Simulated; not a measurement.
System: KFeS2, space group C2/c (No. 15), 8 atoms in the cell, a database entry, rescaled.

```cif
data_structure
_symmetry_space_group_name_H-M 'C2/c'
_symmetry_Int_Tables_number 15
_cell_length_a 7.0414
_cell_length_b 11.2224
_cell_length_c 5.3983
_cell_angle_alpha 90.000
_cell_angle_beta 113.300
_cell_angle_gamma 90.000
_cell_volume 391.79
loop_
_atom_site_label
_atom_site_type_symbol
_atom_site_symmetry_multiplicity
_atom_site_Wyckoff_symbol
_atom_site_fract_x
_atom_site_fract_y
_atom_site_fract_z
_atom_site_occupancy
Fe1 Fe 4 e 0.50000 0.49900 0.75000 1
K1 K 4 e 0.50000 0.85000 0.75000 1
S1 S 8 f 0.19800 0.11500 0.62200 1
```

Level of theory: DFT with r2SCAN, PAW plane waves, spin-polarised, 3×3×4 k mesh, 500 eV cutoff.

What will the band structure look like? The path is Γ–Y–M–A–Γ–L2–Γ–V2.

A semiconductor. The gap along this path is 1.36 eV and indirect, from the valence-band top at A to the conduction-band bottom at Y; the smallest direct gap is 1.54 eV, at A. The top valence level at A is a single band, not degenerate (spin aside). The next level lies only 0.18 eV lower. The top valence band spans 0.7 eV and the lowest conduction band 0.3 eV. The direct gaps are 1.82 eV at Γ, 1.60 eV at M and 2.12 eV at V2.

Gaps of Fe, Co and Ni magnets come out somewhat low on these PAW datasets.

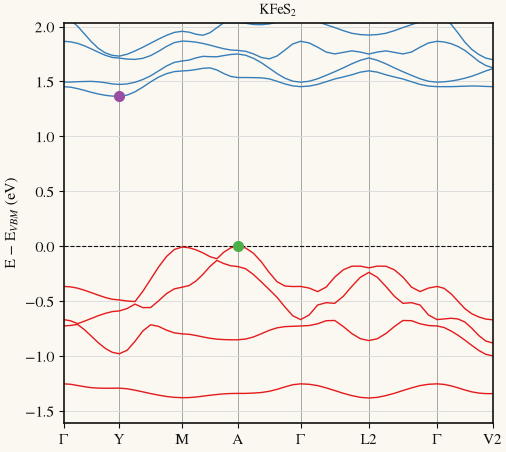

Band structure. Energies are counted from the top of the valence band. The path runs straight from each named point to the next.

Timing: the run behind this (8 atoms in its input) took 3.1 min of wall time on one thread (processor not recorded). The program was a development build.
